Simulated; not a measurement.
# CaO (Fm-3m): I_O, q = −1

How does the lattice of CaO (Fm-3m) respond to I_O at charge −1, and which states lie at the filling edge? The model is a cell of 54 host atoms with 1 O taken out and 1 I put in.

Calculated with an electronic-structure code; plane-wave PAW DFT, r2SCAN; relaxation and single points of a defect supercell at fixed charge in a uniform background.

### 1. Starting point

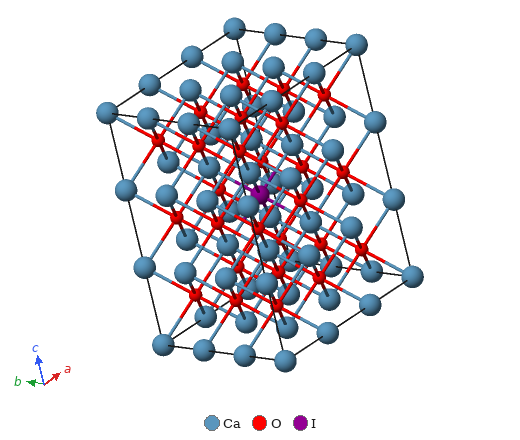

The starting structure, seen slightly off an axis (calcium blue, oxygen red, iodine purple). Bonds to atoms that aren't drawn are left out. Some periodic images of atoms are drawn too.

The cell holds 54 atoms: 27 Ca, 26 O and 1 I. Its edges and angles: a = 10.173 Å, b = 10.173 Å, c = 10.173 Å, α = 60.0°, β = 60.0°, γ = 60.0°. It derives from CaO (space group Fm-3m). Nearest the centre at fractional (0.500, 0.500, 0.500): I28 at 0.00 Å, Ca51 at 2.40 Å, Ca47 at 2.40 Å, Ca35 at 2.40 Å, Ca45 at 2.40 Å, Ca29 at 2.40 Å, Ca33 at 2.40 Å, O22 at 3.39 Å. The cell carries charge −1.

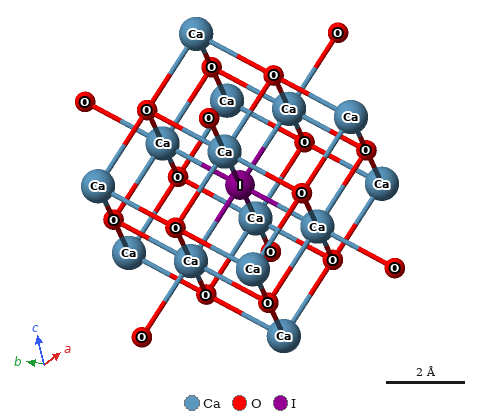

The atoms within 5 Å of the centre.

Coordinates:

```xyz
54
Lattice="0.0000 7.1931 7.1931 7.1931 0.0000 7.1931 7.1931 7.1931 0.0000" Properties=species:S:1:pos:R:3 pbc="T T T"
Ca    0.0000    0.0000    0.0000
O     2.3977    2.3977    2.3977
Ca    2.3977    2.3977    0.0000
O     4.7954    4.7954    2.3977
Ca    4.7954    4.7954    0.0000
O     7.1931    7.1931    2.3977
Ca    2.3977    0.0000    2.3977
O     4.7954    2.3977    4.7954
Ca    4.7954    2.3977    2.3977
O     7.1931    4.7954    4.7954
Ca    7.1931    4.7954    2.3977
O     9.5908    7.1931    4.7954
Ca    4.7954    0.0000    4.7954
O     7.1931    2.3977    7.1931
Ca    7.1931    2.3977    4.7954
O     9.5908    4.7954    7.1931
Ca    9.5908    4.7954    4.7954
O    11.9885    7.1931    7.1931
Ca    0.0000    2.3977    2.3977
O     2.3977    4.7954    4.7954
Ca    2.3977    4.7954    2.3977
O     4.7954    7.1931    4.7954
Ca    4.7954    7.1931    2.3977
O     7.1931    9.5908    4.7954
Ca    2.3977    2.3977    4.7954
O     4.7954    4.7954    7.1931
Ca    4.7954    4.7954    4.7954
I     7.1931    7.1931    7.1931
Ca    7.1931    7.1931    4.7954
O     9.5908    9.5908    7.1931
Ca    4.7954    2.3977    7.1931
O     7.1931    4.7954    9.5908
Ca    7.1931    4.7954    7.1931
O     9.5908    7.1931    9.5908
Ca    9.5908    7.1931    7.1931
O    11.9885    9.5908    9.5908
Ca    0.0000    4.7954    4.7954
O     2.3977    7.1931    7.1931
Ca    2.3977    7.1931    4.7954
O     4.7954    9.5908    7.1931
Ca    4.7954    9.5908    4.7954
O     7.1931   11.9885    7.1931
Ca    2.3977    4.7954    7.1931
O     4.7954    7.1931    9.5908
Ca    4.7954    7.1931    7.1931
O     7.1931    9.5908    9.5908
Ca    7.1931    9.5908    7.1931
O     9.5908   11.9885    9.5908
Ca    4.7954    4.7954    9.5908
O     7.1931    7.1931   11.9885
Ca    7.1931    7.1931    9.5908
O     9.5908    9.5908   11.9885
Ca    9.5908    9.5908    9.5908
O    11.9885   11.9885   11.9885
```

The host's dielectric constants go in as inputs: 3.85 for the electrons alone, 16.67 with the ions, computed on the host (DFPT, PBEsol, on the r2SCAN cell), and a cell off the functional's own equilibrium shifts the ionic part.

The cell's shortest repeat is 10.2 Å.

Spin is on, and the cell's moment is fixed at 2 μB.

### 2. Relaxation, r2SCAN

Random displacements of about 0.05 Å break the site symmetry at the start, so that the relaxation can reach a distorted minimum if there is one. Forces are taken at one point at (¼, ¼, ¼). The cell holds 1 electron more than the neutral one, with a uniform background that keeps it neutral on the whole. The moment is locked at 2 μB to get this spin state; other moments, where tried, are runs of their own.

Input file qm1_M2.relax/input.yaml:

```yaml
crystal:
  lattice:
    - [0.0, 2.39769239, 2.39769239]
    - [2.39769239, 0.0, 2.39769239]
    - [2.39769239, 2.39769239, 0.0]
  atoms:
    - { symbol: Ca, position: [0.0, 0.0, 0.0] }
    - { symbol: O, position: [0.5, 0.5, 0.5] }
  supercell: [3, 3, 3]
  defects: [{ substitution: { at: 27, symbol: I } }]
total_charge: -1
basis:
  ecutwfc: 500
  xc_grid: 2
hamiltonian:
  xc: r2scan
  pseudopotentials: { kind: paw, paw: { folder: soft_1 } }
kpoints:
  mp_grid: { grid: [1, 1, 1], shift: [0.25, 0.25, 0.25] }
magnetization:
  spin_polarized: true
  initial_magnetization: 2
  spin_locking: { lock_magnetization: hard }
scf:
  occupations: { method: fixed }
  max_iter: 60
output:
  forces: true
  charged_corrections: { epsilon: 3.85, static_epsilon: 16.67 }
relax:
  f_tol: 0.02
  max_steps: 80
  random_displacement: { amplitude: 0.05, seed: 7113 }
checkpoint:
  write: "../qm1_M2.relax.run"
  compress: false
  write_wavefunctions: true
  write_every: 100000
```

Launch:

```bash
> dft run input.yaml --threads 4 --pin off --max-ram 15073MiB --backend cpu --events-out ev --progress --plain --runs-dir out
```

Numbers of over 12 decimals in the logs are rounded to 6 here.

What it wrote:

```text
[... repeated set-up lines and file paths are left out, and long positions are rounded to six places ...]
Warning: This run holds its total moment fixed (magnetization.spin_locking.lock_magnetization: hard) and mixes its density by anderson or broyden (scf.mixing.algorithm, typed or taken by auto). [...]
Engine: dft, x86_64-unknown-linux-gnu
Pseudopotentials: kind: paw
Pseudopotential: Ca, paw, valence charge 10, recommended cutoff 500 eV (meta_gga), soft_1/Ca.paw
Pseudopotential: O, paw, valence charge 6, recommended cutoff 500 eV (meta_gga), soft_1/O.paw
Pseudopotential: I, paw, valence charge 17, recommended cutoff 500 eV (meta_gga), soft_1/I.paw
Functional definition: r2SCAN
  parameter k0 = 0.174
  parameter k1 = 0.065
  parameter a1 = 4.9479
  exchange = r2scan_x(k0 = k0, k1 = k1, a1 = a1)
  correlation = r2scan_c
Crystal: 54 atoms, lattice volume = 744.345 Å³
Basis set: ecut = 500 eV, 18883 PW (Γ), exchange–correlation on 150×150×150 points (8 copies of the dense FFT grid, shifted against one another)
Bands: 277, of which v1, the nominal top of the filled ones, is band 222 counted from 1 (221 counted from 0)
Symmetry: 1 space group operations
k-points: 1
Non-local potential: Ca, projectors of the file, l = 0: 3, l = 1: 2, l = 2: 2
Non-local potential: O, projectors of the file, l = 0: 2, l = 1: 2, l = 2: 1
Non-local potential: I, projectors of the file, l = 0: 2, l = 1: 2, l = 2: 2, l = 3: 1
PAW form: soft (Blöchl's): semilocal exchange-correlation on the pseudo side does not see the compensation charge
PAW frozen core: Ca, regenerated for the run's functional (the file was generated under x = pbe(κ = 0.804, μ = 0.219515), c = pbe(β = 0.066725))
PAW frozen core: O, regenerated for the run's functional (the file was generated under x = pbe(κ = 0.804, μ = 0.219515), c = pbe(β = 0.066725))
PAW frozen core: I, regenerated for the run's functional (the file was generated under x = pbe(κ = 0.804, μ = 0.219515), c = pbe(β = 0.066725))
PAW one-centre angular grid: Ca, 302 points (default); XC on 160 Gauss nodes
PAW one-centre angular grid: O, 302 points (default); XC on 160 Gauss nodes
PAW one-centre angular grid: I, 590 points (default); XC on 160 Gauss nodes
Initial density: superposition of atomic densities (chi_scale 0.1, normalization cell, long waves kept (reshape's long-wave potential 0.04 eV rms))
Starting moments: Σ|m| = 2 μB on 54 of 54 sites
Initial wavefunctions: pseudopotential atomic-orbital guess
Functional: x = r2scan, c = r2scan; τ floored in thin density (d = 2e-4 eV/Å³)
SCF iter   1: F=—  HF=-71579.244501 eV  |F-HF|=—  |Δ(HF+E_count)|=         —  Δρ=4.69e-2 (↑4.69e-2 ↓4.55e-2)  dr2=5.58e1  dr2_τ=3.64e-1  dr2_m=6.80e-2  M=2.000 μB ∫|m|=2.020 μB  β_m=1.20  ethr=3.10e-3  ⟨swp⟩=13.0  Hψ=2606  notcnv=0  defer=102
preconditioner: auto → Resta (q_TF=auto, 2.503 Å⁻¹)  ε∞=3.1  [insulator: Δε(μ)=0.066 eV  Ē_g=18.118 eV  n_scr=180 (ndim 8)  ℏωp=26.5 eV  f_vac=0.000  ε∞_Penn≈3.1]
spin=Collinear: Resta preconditioning applied to the charge; magnetization (m = ρ↑ − ρ↓) channel mixes plain (no charge-response kernel on spin).
SCF iter   2: F=—  HF=-71572.900325 eV  |F-HF|=—  |Δ(HF+E_count)|=    6.34e0  Δρ=1.88e-2 (↑1.88e-2 ↓1.88e-2)  dr2=1.10e1  dr2_τ=2.29e-1  dr2_m=3.30e-3  M=2.000 μB ∫|m|=2.086 μB  β_m=1.20  ethr=3.10e-3  ⟨swp⟩=4.5  Hψ=1100  notcnv=0  defer=102  κ⁻¹=1.0e0(r=1)
SCF iter   3: F=—  HF=-71572.506234 eV  |F-HF|=—  |Δ(HF+E_count)|=   3.94e-1  Δρ=1.17e-2 (↑1.16e-2 ↓1.17e-2)  dr2=4.49e0  dr2_τ=4.70e-2  dr2_m=2.95e-4  M=2.000 μB ∫|m|=2.100 μB  β_m=1.20  ethr=2.48e-3  ⟨swp⟩=3.0  Hψ=774  notcnv=0  defer=102  κ⁻¹=3.4e-2(r=2)
SCF iter   4: F=—  HF=-71573.682229 eV  |F-HF|=—  |Δ(HF+E_count)|=    1.18e0  Δρ=4.74e-3 (↑4.74e-3 ↓4.72e-3)  dr2=5.93e-1  dr2_τ=8.61e-3  dr2_m=6.67e-4  M=2.000 μB ∫|m|=2.114 μB  β_m=1.20  ethr=1.01e-3  ⟨swp⟩=3.0  Hψ=878  notcnv=0  defer=104  κ⁻¹=7.0e-3(r=3)
SCF iter   5: F=—  HF=-71573.870458 eV  |F-HF|=—  |Δ(HF+E_count)|=   1.88e-1  Δρ=2.78e-3 (↑2.78e-3 ↓2.75e-3)  dr2=1.40e-1  dr2_τ=3.21e-3  dr2_m=8.81e-5  M=2.000 μB ∫|m|=2.122 μB  β_m=1.20  ethr=1.34e-4  ⟨swp⟩=3.0  Hψ=770  notcnv=0  defer=106  κ⁻¹=7.8e-4(r=4)
SCF iter   6: F=—  HF=-71573.906391 eV  |F-HF|=—  |Δ(HF+E_count)|=   3.59e-2  Δρ=6.25e-4 (↑6.25e-4 ↓6.06e-4)  dr2=8.96e-3  dr2_τ=1.65e-4  dr2_m=1.38e-4  M=2.000 μB ∫|m|=2.120 μB  β_m=1.20  ethr=3.16e-5  ⟨swp⟩=5.0  Hψ=915  notcnv=0  defer=106  κ⁻¹=1.0e-4(r=5)
SCF iter   7: F=—  HF=-71573.910176 eV  |F-HF|=—  |Δ(HF+E_count)|=   3.79e-3  Δρ=3.88e-4 (↑3.88e-4 ↓3.52e-4)  dr2=3.87e-3  dr2_τ=5.57e-5  dr2_m=1.39e-5  M=2.000 μB ∫|m|=2.116 μB  β_m=1.20  ethr=2.02e-6  ⟨swp⟩=4.0  Hψ=733  notcnv=0  defer=106  κ⁻¹=2.2e-5(r=6)
SCF iter   8: F=—  HF=-71573.911641 eV  |F-HF|=—  |Δ(HF+E_count)|=   1.46e-3  Δρ=1.96e-4 (↑1.85e-4 ↓1.96e-4)  dr2=1.03e-3  dr2_τ=1.19e-5  dr2_m=9.71e-6  M=2.000 μB ∫|m|=2.112 μB  β_m=1.20  ethr=8.72e-7  ⟨swp⟩=3.0  Hψ=907  notcnv=0  defer=106  κ⁻¹=9.8e-6(r=7)
SCF iter   9: F=—  HF=-71573.911950 eV  |F-HF|=—  |Δ(HF+E_count)|=   3.09e-4  Δρ=7.30e-5 (↑5.99e-5 ↓7.30e-5)  dr2=1.25e-4  dr2_τ=1.53e-6  dr2_m=3.58e-6  M=2.000 μB ∫|m|=2.111 μB  β_m=1.20  ethr=2.33e-7  ⟨swp⟩=3.0  Hψ=986  notcnv=0  defer=106  κ⁻¹=2.1e-6(r=8)
SCF iter  10: F=—  HF=-71573.911982 eV  |F-HF|=—  |Δ(HF+E_count)|=   3.20e-5  Δρ=3.53e-5 (↑3.53e-5 ↓3.03e-5)  dr2=3.16e-5  dr2_τ=3.19e-7  dr2_m=1.15e-6  M=2.000 μB ∫|m|=2.112 μB  β_m=1.20  ethr=2.82e-8  ⟨swp⟩=3.5  Hψ=989  notcnv=0  defer=106  κ⁻¹=2.5e-6(r=8)
SCF iter  11: F=—  HF=-71573.911984 eV  |F-HF|=—  |Δ(HF+E_count)|=   2.61e-6  Δρ=2.58e-5 (↑2.58e-5 ↓2.18e-5)  dr2=1.66e-5  dr2_τ=1.83e-7  dr2_m=3.13e-7  M=2.000 μB ∫|m|=2.113 μB  β_m=1.20  ethr=2.25e-9  ⟨swp⟩=6.5  Hψ=1933  notcnv=0  κ⁻¹=9.7e-7(r=8)
SCF iter  12: F=-71573.911986 eV  HF=-71573.911983 eV  |F-HF|=2.49e-6  |Δ(HF+E_count)|=   1.45e-6  Δρ=1.51e-5 (↑1.51e-5 ↓1.46e-5)  dr2=3.47e-6  dr2_τ=1.23e-7  dr2_m=2.74e-8  M=2.000 μB ∫|m|=2.113 μB  ethr=2.25e-9  ⟨swp⟩=6.0  Hψ=1989  notcnv=0
SCF 1 converged in 12 iterations: F = -71573.911986 eV  dr2 = 3.47e-6
  greatest PAW one-centre occupation: 0.999 electrons in one spin orbital (limit 2), on the I atom at site 27 (counted from 0), in its partial waves of l = 2
relax step   1: F+E_penalty+E_count = -71573.91198551 eV  Δ(F+E_penalty+E_count) = +0.000e0 eV  max|allowed force component| = 8.646e0 eV/Å  Δτ_max = 0.0000 Å  (12 SCF iters, dr2 threshold 1.00e-5 eV, accepted)
[... the SCF cycles and remarks between the steps are left out from here to the last step ...]
[...]
SCF iter   2: F=—  HF=-71580.163157 eV  |F-HF|=—  |Δ(HF+E_count)|=   3.62e-3  Δρ=1.49e-4 (↑1.47e-4 ↓1.49e-4)  dr2=6.75e-4  dr2_τ=1.19e-5  dr2_m=2.45e-7  M=2.000 μB ∫|m|=2.223 μB  β_m=1.20  ethr=4.37e-7  ⟨swp⟩=2.0  Hψ=1035  notcnv=0  defer=105  κ⁻¹=1.0e0(r=1)
SCF iter   3: F=—  HF=-71580.163013 eV  |F-HF|=—  |Δ(HF+E_count)|=   1.45e-4  Δρ=8.19e-5 (↑8.18e-5 ↓8.19e-5)  dr2=1.73e-4  dr2_τ=3.06e-6  dr2_m=7.02e-8  M=2.000 μB ∫|m|=2.223 μB  β_m=1.20  ethr=1.52e-7  ⟨swp⟩=2.0  Hψ=792  notcnv=0  defer=105  κ⁻¹=4.0e-2(r=2)
SCF iter   4: F=—  HF=-71580.162997 eV  |F-HF|=—  |Δ(HF+E_count)|=   1.56e-5  Δρ=3.29e-5 (↑3.29e-5 ↓3.29e-5)  dr2=1.98e-5  dr2_τ=6.29e-7  dr2_m=1.42e-8  M=2.000 μB ∫|m|=2.223 μB  β_m=1.20  ethr=3.90e-8  ⟨swp⟩=2.0  Hψ=833  notcnv=0  defer=105  κ⁻¹=2.0e-3(r=3)
SCF iter   5: F=—  HF=-71580.164472 eV  |F-HF|=—  |Δ(HF+E_count)|=   1.48e-3  Δρ=1.50e-5 (↑1.50e-5 ↓1.50e-5)  dr2=4.68e-6  dr2_τ=1.31e-7  dr2_m=9.14e-9  M=2.000 μB ∫|m|=2.223 μB  β_m=1.20  ethr=4.45e-9  ⟨swp⟩=2.5  Hψ=625  notcnv=0  defer=105  κ⁻¹=2.5e-4(r=4)
SCF iter   6: F=—  HF=-71580.164472 eV  |F-HF|=—  |Δ(HF+E_count)|=   1.01e-7  Δρ=4.21e-6 (↑3.77e-6 ↓4.21e-6)  dr2=4.05e-7  dr2_τ=1.03e-8  dr2_m=1.20e-8  M=2.000 μB ∫|m|=2.223 μB  β_m=1.20  ethr=1.05e-9  ⟨swp⟩=2.5  Hψ=809  notcnv=0  defer=105  κ⁻¹=4.9e-5(r=5)
SCF iter   7: F=—  HF=-71580.164472 eV  |F-HF|=—  |Δ(HF+E_count)|=   5.39e-8  Δρ=2.83e-6 (↑2.83e-6 ↓2.78e-6)  dr2=1.35e-7  dr2_τ=4.29e-9  dr2_m=4.41e-10  M=2.000 μB ∫|m|=2.223 μB  β_m=1.20  ethr=2.25e-11  ⟨swp⟩=4.0  Hψ=1838  notcnv=0  κ⁻¹=9.6e-6(r=6)
SCF iter   8: F=-71580.164472 eV  HF=-71580.164472 eV  |F-HF|=8.13e-9  |Δ(HF+E_count)|=   3.83e-8  Δρ=1.15e-6 (↑1.14e-6 ↓1.15e-6)  dr2=1.48e-8  dr2_τ=5.54e-10  dr2_m=1.12e-10  M=2.000 μB ∫|m|=2.223 μB  ethr=2.25e-11  ⟨swp⟩=3.5  Hψ=1442  notcnv=0
SCF 6 converged in 8 iterations: F = -71580.164472 eV  dr2 = 1.48e-8
relax step   6: F+E_penalty+E_count = -71580.16447223 eV  Δ(F+E_penalty+E_count) = -2.278e-3 eV  max|allowed force component| = 1.015e-2 eV/Å  Δτ_max = 0.0059 Å  (8 SCF iters, accepted)
NSCF: frozen V_eff on 1 k-points
the band table was solved once a step of the walk had ended and its energy, with any forces and stress, was formed, with the checks that follow a solve (2510 applications of the Hamiltonian). They found nothing against the state; [...]
iter 1 solved again at ethr=3.34e-12 eV; its pass at ethr=3.10e-3 eV (dr2=1.48e-8 eV) is discarded
SCF iter   1: F=—  HF=-71580.164472 eV  |F-HF|=—  |Δ(HF+E_count)|=         —  Δρ=1.15e-6 (↑1.14e-6 ↓1.15e-6)  dr2=1.48e-8  dr2_τ=5.54e-10  dr2_m=1.11e-10  M=2.000 μB ∫|m|=2.223 μB  β_m=1.20  ethr=3.34e-12  ⟨swp⟩=3.0  Hψ=1973  notcnv=0
SCF iter   2: F=-71580.164472 eV  HF=-71580.164472 eV  |F-HF|=5.30e-9  |Δ(HF+E_count)|=   4.37e-9  Δρ=8.28e-7 (↑8.28e-7 ↓8.25e-7)  dr2=7.74e-9  dr2_τ=3.52e-10  dr2_m=4.54e-12  M=2.000 μB ∫|m|=2.223 μB  ethr=3.33e-12  ⟨swp⟩=2.0  Hψ=1006  notcnv=0
SCF 7 converged in 2 iterations: F = -71580.164472 eV  dr2 = 7.74e-9
NSCF: frozen V_eff on 1 k-points
the band table was solved once a step of the walk had ended and its energy, with any forces and stress, was formed, with the checks that follow a solve (1801 applications of the Hamiltonian). They found nothing against the state; [...]
SCF converged after 2 iterations
Stability not checked: this state was not tested for a lower state beside it, because the mixer in use, unlike msr1, does not test its closes by its own steps (another_mixer; see scf.mixing.algorithm and scf.lower_state_search)
Magnetization: 2.0000 μB (223.0000 up, 221.0000 down)
Absolute magnetization: 2.2272 μB (∫|ρ↑−ρ↓|, with the PAW one-centre terms)
Spin contamination: 0.0010 ħ² per cell (⟨S²⟩ above its minimum at these occupations)
Per-site moments (μB) at R_I (Å): [(0.016285, 0.954796), (-0.00190578, 0.988960), (0.027423, 0.975829), [... 51 left out ...]
Free energy (F): -71580.164472 eV
Harris-Foulkes:  -71580.164472 eV  (|F-HF|=5.30e-9)
Internal energy: -71580.164472 eV  (E = F + TS)
E sigma→0 (E₀):  -71580.164472 eV
Fermi energy:    12.326866 (↑ 12.326866, ↓ 7.817737) eV
--- Per-component energies (eV) ---
  E_band       = -3184.510260
  E_kinetic    = 11568.323858
  E_local      = -25150.487983  (includes V_loc(G=0)·N_el)
  E_nonlocal   = 3889.685304
  E_hartree    = 8586.397092
  E_xc         = -5452.941829
  E_vxc        = -7736.957248  (∫ρ·V_xc dr)
  E_paw        = -32615.706687  (= ΣΔE_a)
  E_vpaw       = -3400.259064  (= ΣTr[D̂ρ^β])
  E_aug_tail   = 0.006408  (compensation charges beyond the density's cutoff)
  E_vtau       = 472.384500  (kinetic-family band-sum trace: ∫τ·v_τ [+ j·A + Jᵃ·Aᵃ] dr)
  E_ewald      = -32398.725287
  E_core_change = -6.715348  (= ΣΔE_core)
  E_smearing   = -0.000000  (= −TS)
  E_closure    = 0.000000  (closes the sum)
  E_deformation_potential = -19.805220  (in the stress; not in F)
  Σ components = -71580.164472   (vs F -71580.164472, Δ=0.00e0)
--- Forces (eV/Å), atoms counted from 1 ---
  atom   1  Ca     0.00062141    -0.00103218     0.00224096
  atom   2  O      0.00285372    -0.00366010    -0.00330870
  [... 9 atoms left out ...]
  atom  12  O     -0.00085949     0.00131325     0.00995323
  [... 15 atoms left out ...]
  atom  28  I      0.01091368    -0.00309082    -0.00883975
  atom  29  Ca    -0.00130285    -0.00172997     0.00848050
  atom  30  O      0.00017418     0.00001176    -0.00003474
  [... 1 atom left out ...]
  atom  32  O     -0.00117672    -0.00245974     0.00038429
  atom  33  Ca     0.00373750     0.00350707    -0.00136877
  [... 1 atom left out ...]
  atom  35  Ca    -0.00302607    -0.00473739     0.00242651
  [... 9 atoms left out ...]
  atom  45  Ca    -0.00356849    -0.00143332    -0.00347273
  [... 1 atom left out ...]
  atom  47  Ca    -0.00084571    -0.00553213     0.00036636
  [... 3 atoms left out ...]
  atom  51  Ca     0.00353918    -0.00270689     0.00203445
  [... 3 atoms left out ...]
  max |Σ_I F_I| component: 6.86e-2 eV/Å
--- Charged-cell corrections in eV (Makov–Payne, q = -1.000 e, ε = 16.670) ---
  F (periodic)     = -71580.164472  (uncorrected; the corrections below are reported, never added to it)
  E_corr1          = +0.137647  (monopole, q²α_M/2εL)
  F Makov-Payne    = -71580.026825  (F + E_corr1; no measured alignment; for a localised charge, not one spread in a band: unchecked)
  no potential alignment in this run, which stands beside a crystal: run the host's input off dft write-host-input, and read the two finished runs by dft place-levels (neither reads a slab, a wire or a sheet, whose cell leaves a vacuum)
--- Band table (eV) ---
  k-point 0 ↑: bands = ["-37.1464", "-37.1463", "-37.1141", "-37.1068", [... 269 left out ...] "16.1728", "16.1729", "16.2225", "16.3016"]
  k-point 0 ↓: bands = ["-37.1471", "-37.1470", "-37.1142", "-37.1032", [... 269 left out ...] "16.2513", "16.2514", "16.2755", "16.3602"]
--- Relaxed structure (6 steps of the walk, 6 accepted, 0 SCFs on fresh bases) ---
  F+E_penalty+E_count = -71580.16447223 eV   max|allowed force component| = 1.015e-2 eV/Å
  atoms:
    - { symbol: Ca, position: [-0.000272, 0.001086, -0.000622] }
    - { symbol: O, position: [0.166181, 0.167584, 0.165617] }
    [... 9 atoms left out ...]
    - { symbol: O, position: [0.163301, 0.501116, 0.835689] }
    [... 15 atoms left out ...]
    - { symbol: I, position: [0.499836, 0.501005, 0.499328] }
    - { symbol: Ca, position: [0.311270, 0.312786, 0.688527] }
    - { symbol: O, position: [0.500372, 0.501874, 0.834701] }
    [... 1 atom left out ...]
    - { symbol: O, position: [0.499723, 0.837443, 0.163093] }
    - { symbol: Ca, position: [0.311443, 0.690222, 0.310973] }
    [... 1 atom left out ...]
    - { symbol: Ca, position: [0.310677, 0.689423, 0.687707] }
    [... 9 atoms left out ...]
    - { symbol: Ca, position: [0.688901, 0.312839, 0.310897] }
    [... 1 atom left out ...]
    - { symbol: Ca, position: [0.688119, 0.312061, 0.687733] }
    [... 3 atoms left out ...]
    - { symbol: Ca, position: [0.688083, 0.689428, 0.310260] }
    [... 3 atoms left out ...]
```

Wall time 5.6 min (4 threads of Intel Xeon Platinum 8259CL at 2.50GHz (Skylake/Cascade Lake), shared host); peak memory 3.4 GiB.

(Part 1 of 2 ends here.)

[Logs are printed without paths, hosts, clocks, repeated set-up lines and the standing remarks that a program may print on its own settings, such as how far it seeks lower states.]

[Hosts, paths, dates, database ids (printed as entryN), source tags and the programs' standing remarks are cut or masked in the printed files.]

[A defect's name tells the site on which it was built; relaxed atoms can leave that site.]

[For some hosts the program warned that the k-mesh of the response run may be too coarse for force constants and the static dielectric constant; such warnings are not shown here.]
